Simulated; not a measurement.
# InRh: vibrational heat capacity

InRh (space group Pm3̄m, No. 221), with a = 3.189 Å. The phonons behind the curve were computed with PBEsol by linear response on a 4 × 4 × 4 mesh of wavevectors (a plane-wave cutoff of 420 eV and 16 × 16 × 16 k-points), at the computed lattice constants.

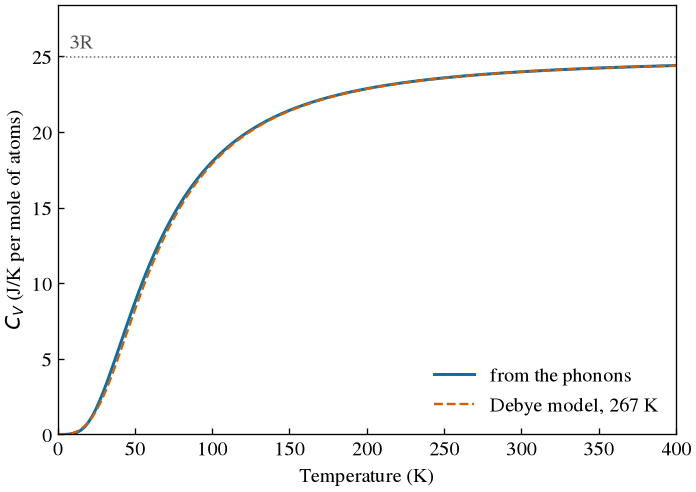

At 300 K the heat capacity is 24.0 J/K per mole of atoms, 96 % of the classical 3R = 24.9. Half of 3R is reached at 65 K and 90 % at 181 K. The highest phonon frequency is 210 cm⁻¹, which corresponds to 303 K: far below that temperature the stiffest modes are hardly excited. The dashed line is a Debye model with 267 K, taken from the second moment of the spectrum. It departs most near 45 K, where it is 0.5 J/K lower than the sum over the computed modes. The calculation is harmonic and at constant volume, so a measured heat capacity at constant pressure lies somewhat higher at high temperature.

The run (DFPT phonons, PBEsol, InRh, 2 atoms, k-mesh 16×16×16, cutoff 420 eV, q-mesh 4×4×4) took 9.7 min on 4 threads of Arm Neoverse V1, shared host.
